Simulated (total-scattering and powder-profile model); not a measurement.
# Distances between atoms in CaFe₄Sb₁₂: the function G(r)

CaFe₄Sb₁₂ in the cubic space group Im3̄; a = 9.159 Å (computed by DFT). Total scattering of X-rays by this structure would give the G(r) below, computed and cut at Q = 24 Å⁻¹.

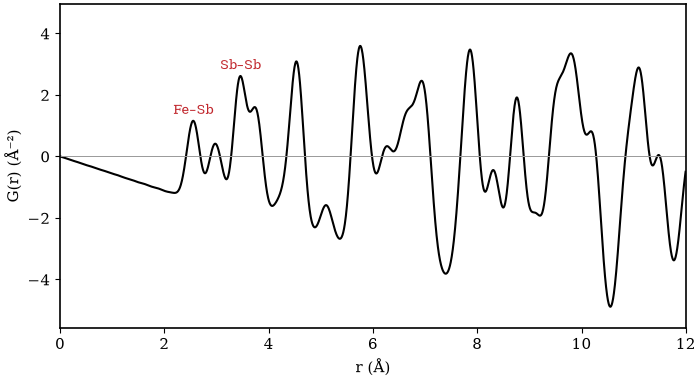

The first peak, at 2.55 Å, comes from Fe–Sb pairs: in the structure Fe has six Sb neighbours at 2.55 Å. Next come Sb–Sb pairs at 2.94 to 3.02 Å. Below the first distance there are no pairs, so G(r) falls along −4πρ₀r, here with ρ₀ = 0.044 atoms/Å³. With X-rays a pair counts by the product of its electrons: Sb–Sb weighs 6.5 times as much as Ca–Ca.
